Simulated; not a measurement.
# Al₂Si₂H₄O₉: crystal structure

Al₂Si₂H₄O₉ (space group P1, No. 1), with a = 5.112 Å, b = 5.113 Å, c = 7.195 Å, α = 84.2°, β = 74.9° and γ = 60.2°. The picture shows the structure after relaxing cell and atoms with LDA.

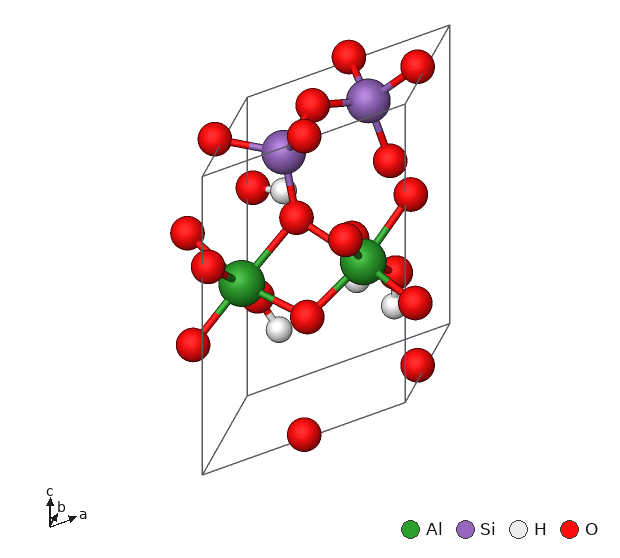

The frame is the conventional cell. Atoms beyond the cell are drawn where they complete the neighbours of those inside.

**How many O atoms surround each Al, and how far away?** Six O, 1.83–2.01 Å away.

**By how many O atoms is Si surrounded, and in which shape?** Four O, at the corners of a tetrahedron, 1.59–1.63 Å away.

**How many O atoms surround each H, and how far away?** One O, 0.98 Å away.

The relaxed cell's volume is 4.8 % smaller than the measured one.

Run time: 94 s on 8 threads of Arm Neoverse V1, shared host (cell relaxation, LDA, Al2Si2H4O9, 17 atoms, k-mesh 6×6×4, cutoff 420 eV).
